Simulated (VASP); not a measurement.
# The crystal structure of MnPt

MnPt (space group P4/mmm, No. 123), a = 2.721 Å and c = 3.654 Å. The picture shows the structure after relaxing cell and atoms with PBEsol with D3(BJ) dispersion in VASP.

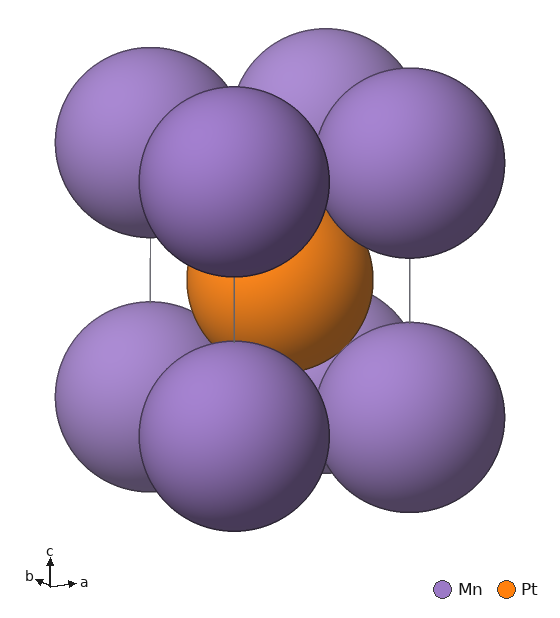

Balls are drawn so that nearest neighbours touch.

Around each Mn lie eight Pt and four Mn, at the corners of a cuboctahedron, 2.65–2.72 Å away. Around each Pt lie eight Mn and four Pt, at the corners of a cuboctahedron, 2.65–2.72 Å away.

With 1 formula unit in a cell of 27.0 Å³ the density is 15.35 g/cm³. The relaxed cell's volume is 7.7 % smaller than the measured one.

The run (VASP, cell relaxation, PBEsol+D3(BJ), spin-polarised, MnPt, 4 atoms, k-mesh 7×7×5, cutoff 400 eV) took 1.7 min on 4 MPI ranks of Intel Xeon 6975P-C (Granite Rapids), shared host.
